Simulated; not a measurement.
Single-point calculation of RbNO₃

RbNO₃ (R3m, 5 atoms in the cell), computed with DFT PBE, scalar-relativistic, plane waves, PAW, no spin polarisation.

The structure derives from a Materials Project entry. It belongs to a series of runs on one base structure; here: the database's cell and atoms. Figures and captions count atoms from 1; the log counts them from 0 in places.

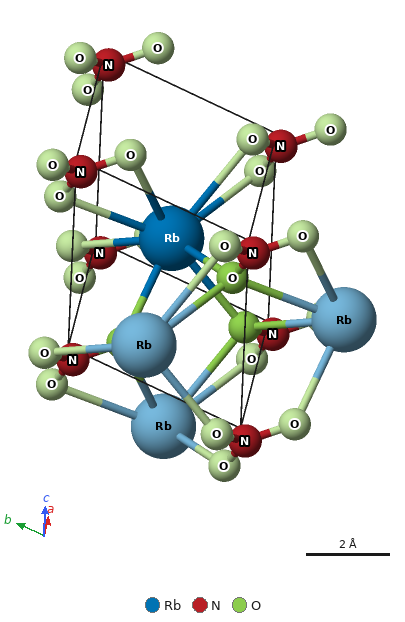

**Figure 1.** The structure as given in the input (ball-and-stick view of the cell of the calculation, seen at an oblique angle; neighbours outside the cell are drawn fainter).

**The input**
```yaml
crystal:
  lattice:
    - [2.8197236477, 1.627968207, 3.4602663446]
    - [-2.8197236477, 1.627968207, 3.4602663446]
    - [0.0, -3.255936414, 3.4602663446]
  atoms:
    - { symbol: Rb, position: [0.505086, 0.505086, 0.505086] }
    - { symbol: "N", position: [0.966257, 0.966257, 0.966257] }
    - { symbol: O, position: [0.0951, 0.705558, 0.0951] }
    - { symbol: O, position: [0.705558, 0.0951, 0.0951] }
    - { symbol: O, position: [0.0951, 0.0951, 0.705558] }
basis:
  ecutwfc: 420
kpoints:
  mp_grid: { grid: [6, 6, 6] }
hamiltonian:
  xc: pbe
scf:
  occupations: { method: gaussian, width: 0.02 }
output:
  forces: true
  stress: true
  eigenvalues: true
  populations: true
```

Launch command:
```bash
dft run input.yaml --threads 1 --pin off --max-ram 2560MiB --backend cpu --events-out ev --progress --plain --runs-dir out
```

**Log**
```
Engine: dft, x86_64-unknown-linux-gnu
Pseudopotentials: kind: paw
Pseudopotential: Rb, paw, valence charge 9, recommended cutoff 420 eV (normal), Rb.paw
Pseudopotential: N, paw, valence charge 5, recommended cutoff 420 eV (normal), N.paw
Pseudopotential: O, paw, valence charge 6, recommended cutoff 420 eV (normal), O.paw
Functional definition: PBE
  parameter kappa = 0.804
  parameter beta = 0.06672455060314922
  exchange = pbe_x(kappa = kappa, mu = beta*pi^2/3)
  correlation = pbe_c(beta = beta)
Crystal: 5 atoms, lattice volume = 95.304 Å³
Basis set: ecut = 420 eV, 1883 PW (Γ), exchange–correlation on 64×64×64 points (8 copies of the dense FFT grid, shifted against one another)
Bands: 21, of which v1, the nominal top of the filled ones, is band 16 counted from 1 (15 counted from 0)
Symmetry: 6 space group operations
Space group: R3m (ITA 160), of the structure as read, at distance tolerance 4.6e-5 Å
k-points: 32 of 216 (time reversal used)
Non-local potential: Rb, projectors of the file, l = 0: 3, l = 1: 2, l = 2: 2
Non-local potential: N, projectors of the file, l = 0: 2, l = 1: 2, l = 2: 1
Non-local potential: O, projectors of the file, l = 0: 2, l = 1: 2, l = 2: 1
PAW form: soft (Blöchl's): semilocal exchange-correlation on the pseudo side does not see the compensation charge
PAW one-centre angular grid: Rb, 110 points (default); XC on 64 Gauss nodes
PAW one-centre angular grid: N, 110 points (default); XC on 64 Gauss nodes
PAW one-centre angular grid: O, 110 points (default); XC on 64 Gauss nodes
Initial density: superposition of atomic densities (neutral atoms: chi_scale 0, normalization atom), corrected by the library's trained network
Initial wavefunctions: pseudopotential atomic-orbital guess
Functional: x = pbe(κ = 0.804, μ = 0.2195149727645171), c = pbe(β = 0.06672455060314922)
SCF iter   1: F=—  HF=-5351.287518 eV  |F-HF|=—  |Δ(HF+E_count)|=         —  Δρ=2.28e-3  dr2=3.72e-3  ethr=1.77e-3  ⟨swp⟩=7.7  Hψ=3890  notcnv=0
preconditioner: auto → Resta (q_TF=auto, 2.275 Å⁻¹)  ε∞=2.9  [insulator: Δε(μ)=3.086 eV  Ē_g=14.514 eV  σ=0.020 eV  W_gap=1.00  n_scr=20 (ndim 8)  ℏωp=20.1 eV  f_vac=0.230  D(μ)=0.00/eV (n_scr^D=0)  ε∞_Penn≈2.9]
SCF iter   2: F=—  HF=-5351.288241 eV  |F-HF|=—  |Δ(HF+E_count)|=   7.24e-4  Δρ=1.07e-3  dr2=5.79e-4  ethr=1.16e-5  ⟨swp⟩=2.2  Hψ=1494  notcnv=0  defer=32
SCF iter   3: F=—  HF=-5351.288505 eV  |F-HF|=—  |Δ(HF+E_count)|=   2.64e-4  Δρ=5.00e-4  dr2=1.37e-4  ethr=1.81e-6  ⟨swp⟩=2.7  Hψ=1246  notcnv=0  defer=32
SCF iter   4: F=—  HF=-5351.288745 eV  |F-HF|=—  |Δ(HF+E_count)|=   2.40e-4  Δρ=7.59e-5  dr2=9.80e-6  ethr=4.28e-7  ⟨swp⟩=2.0  Hψ=1084  notcnv=0  defer=32
SCF iter   5: F=—  HF=-5351.288708 eV  |F-HF|=—  |Δ(HF+E_count)|=   3.74e-5  Δρ=2.58e-5  dr2=4.94e-7  ethr=3.06e-8  ⟨swp⟩=2.0  Hψ=1002  notcnv=0  defer=32
SCF iter   6: F=-5351.288708 eV  HF=-5351.288708 eV  |F-HF|=1.24e-8  |Δ(HF+E_count)|=   4.27e-8  Δρ=6.35e-6  dr2=4.21e-8  ethr=3.13e-10  ⟨swp⟩=9.7  Hψ=3461  notcnv=0
SCF 1 converged in 6 iterations: F = -5351.288708 eV  dr2 = 4.21e-8
  greatest PAW one-centre occupation: 0.973 electrons in one spin orbital (limit 2), on the Rb atom at site 0 (counted from 0), in its partial waves of l = 0
SCF converged after 6 iterations
Free energy (F): -5351.288708 eV
Harris-Foulkes:  -5351.288708 eV  (|F-HF|=1.24e-8)
Internal energy: -5351.288708 eV  (E = F + TS)
E sigma→0 (E₀):  -5351.288708 eV
Fermi energy:    2.991123 eV
--- Per-component energies (eV) ---
  E_band       = -261.652249
  E_kinetic    = 846.948567
  E_local      = -2591.193801  (includes V_loc(G=0)·N_el)
  E_nonlocal   = 362.984396
  E_hartree    = 886.811851
  E_xc         = -409.163945
  E_vxc        = -491.716054  (∫ρ·V_xc dr)
  E_paw        = -3218.626602  (= ΣΔE_a)
  E_vpaw       = -162.304528  (= ΣTr[D̂ρ^β])
  E_aug_tail   = 0.007336  (compensation charges beyond the density's cutoff)
  E_ewald      = -1229.056509
  E_smearing   = -0.000000  (= −TS)
  E_closure    = 0.000000  (closes the sum)
  Σ components = -5351.288708   (vs F -5351.288708, Δ=0.00e0)
--- Forces (eV/Å), atoms counted from 1 ---
  atom   1  Rb     0.00000000    -0.00000000     0.13291194
  atom   2  N     -0.00000000     0.00000000    -0.03809873
  atom   3  O     -0.21951551     0.12673734    -0.03162345
  atom   4  O      0.21951551     0.12673734    -0.03162345
  atom   5  O      0.00000000    -0.25347467    -0.03162345
  max |Σ_I F_I| component: 5.72e-5 eV/Å
--- Stress (GPa, compression-positive) ---
       -0.325084       0.000000       0.000000
        0.000000      -0.325084       0.000000
        0.000000       0.000000       0.212868
  P = ⅓ Tr σ = -0.1458 GPa (-1.458 kbar)
--- Band table (eV; the first three rows and the last of 32) ---
  k-point 0: bands = ["-23.9455", "-23.0136", "-18.4254", "-18.4254", "-8.1601", "-7.1404", "-7.1404", "-7.0783", "-5.9927", "-5.5893", "-5.5893", "-0.4054", "-0.4054", "-0.3652", "-0.3652", "1.4103", "4.9726", "6.1795", "9.5827", "9.5827", "9.8896"]
  k-point 1: bands = ["-23.9382", "-23.0202", "-18.4289", "-18.4251", "-8.1859", "-7.1726", "-7.1512", "-7.0000", "-6.0256", "-5.5721", "-5.5648", "-0.5008", "-0.4661", "-0.3216", "-0.3071", "1.3543", "4.9463", "6.5420", "9.4235", "9.7594", "10.0390"]
  k-point 2: bands = ["-23.9235", "-23.0336", "-18.4361", "-18.4248", "-8.2327", "-7.2149", "-7.1723", "-6.8611", "-6.0874", "-5.5512", "-5.5165", "-0.6820", "-0.5227", "-0.2562", "-0.2326", "1.2432", "4.9209", "7.3932", "9.0873", "10.1541", "10.2876"]
  k-point 31: bands = ["-23.9131", "-23.0285", "-18.4351", "-18.4351", "-8.4619", "-7.3342", "-7.3342", "-6.7600", "-6.1791", "-5.4018", "-5.4018", "-0.4967", "-0.4967", "-0.1007", "-0.1007", "1.4619", "4.5204", "8.3953", "9.5465", "10.5295", "10.5295"]
--- Löwdin populations: 5 sites ---
  site symbol       q [e]
     0     Rb      8.1653
     1      N      4.2044
     2      O      6.4576
     3      O      6.4576
     4      O      6.4576
  spilling = 0.008045 (of n_electrons = 32.000000)
```

**File populations.tsv**
```
# site	symbol	l	j	q
# orbitals = lowdin
# n_electrons = 32.000000
# spilling = 0.008045
0	Rb	0_4S	-	1.988510
0	Rb	0_5S	-	0.194143
0	Rb	1_4P	-	5.982684
1	N	0_2S	-	1.049051
1	N	1_2P	-	3.155385
2	O	0_2S	-	1.757099
2	O	1_2P	-	4.700494
3	O	0_2S	-	1.757099
3	O	1_2P	-	4.700494
4	O	0_2S	-	1.757099
4	O	1_2P	-	4.700494
```

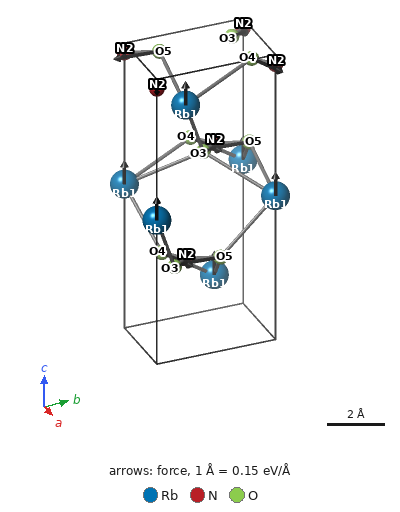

**Figure 2.** Forces on the atoms as black arrows (ball-and-stick view of the cell 3 times as large as that of the calculation, set on its symmetry axes, seen slightly off an axis; atoms are numbered from 1 in the order of the input). The largest act on all 3 O atoms (0.26 eV/Å); Rb1 (0.13 eV/Å). The geometry is not a stationary point of this energy.

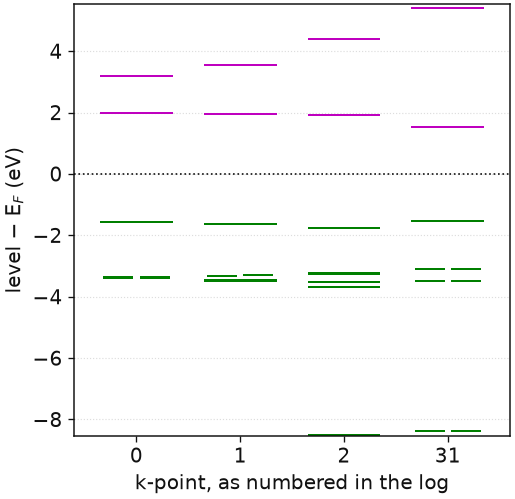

**Figure 3.** Kohn–Sham levels near the Fermi level (dotted) at the few k-points that the log prints; levels within 0.02 eV of each other stand side by side. Among these points the highest filled and lowest empty levels are 3.06 eV apart, which is the gap on the mesh.

**Results in brief**

| quantity | value |
| --- | --- |
| outcome | converged |
| space group (tolerance 0.01 Å) | R3m (160) |
| electrons treated | 32 |
| free energy | −5351.2887 eV |
| Fermi energy | 2.991 eV |
| gap on the k-point mesh | 3.06 eV |
| pressure | −0.15 GPa |
| largest force (length of the vector) | 0.255 eV/Å |
| hardware | 1 thread of AMD EPYC (Zen 5), 16 GiB of memory available, shared host |
| wall time | 1.9 s |
| peak memory | 0.47 GiB |
